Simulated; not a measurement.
```
CELL_PARAMETERS angstrom
4.38600 0.00000 0.00000
-2.19300 3.79839 0.00000
0.00000 0.00000 30.49700
ATOMIC_POSITIONS crystal
Bi 0.33333 0.66667 0.26667
Bi 0.00000 0.00000 0.60000
Bi 0.66667 0.33333 0.93333
Bi 0.33333 0.66667 0.06667
Bi 0.00000 0.00000 0.40000
Bi 0.66667 0.33333 0.73333
Te 0.66667 0.33333 0.12383
Te 0.33333 0.66667 0.45717
Te 0.00000 0.00000 0.79050
Te 0.00000 0.00000 0.20950
Te 0.66667 0.33333 0.54283
Te 0.33333 0.66667 0.87617
Te 0.00000 0.00000 0.00000
Te 0.66667 0.33333 0.33333
Te 0.33333 0.66667 0.66667
```

Space group R-3m; computed pressure about 5 GPa in this cell.

Level of theory: the program Kohn-Sham DFT of a periodic cell, rPW86-PBE, built-in PAW.

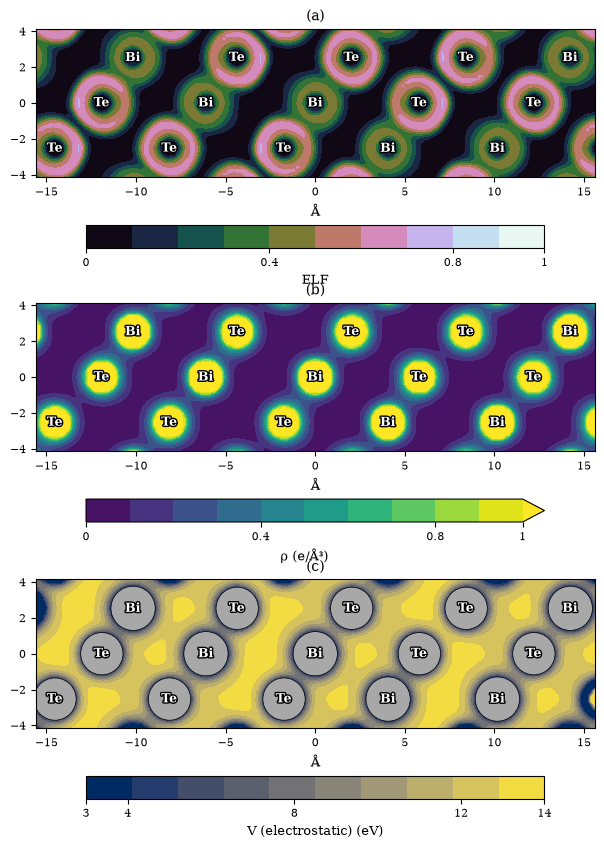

Bi2Te3. (a) electron localisation function; (b) valence electron density; (c) electrostatic potential energy of an electron on the (110) plane of the conventional cell. Grey discs cover the atomic cores in the potential map.

In a PAW calculation such maps are meaningful between the atoms, not at the nuclei.

Read the bonding off the picture.

Answer.
- The section cuts through Bi and Te sites.
- Bi–Te (3.07 Å): the density is about 0.29 e/Å³ at the midpoint; the ELF peaks at about 0.65 in the valence shell of Te, 1.3 Å from its nucleus, and drops to about 0.35 between the two atoms.
- Bi–Te (3.25 Å): ρ at the midpoint is about 0.2 e/Å³; the ELF peaks at about 0.65 in the valence shell of Te, 1.3 Å from its nucleus, and drops to about 0.30 between the two atoms.
- Between the atoms the lowest density in this plane is 0.01 e/Å³.
- The features right at Bi lie inside the PAW spheres, where the map follows smoothed inner orbitals and isn't to be read closely.
- Outside the cores the potential energy rises away from the atoms and is highest about 2.8 Å from the nearest atoms; its zero is arbitrary.

Cost: the rPW86-PBE single point behind this (5 atoms in its input) needed 29 s of wall time on 2 threads of Intel Xeon at 2.5 GHz (Skylake/Cascade Lake), with a peak memory of 0.62 GiB. The command was `dft run input.yaml --threads 2 --pin off --max-ram 5120MiB --backend cpu --events-out ev --progress --plain --runs-dir out`. The host was shared, so the time is rough. The program was a development build.
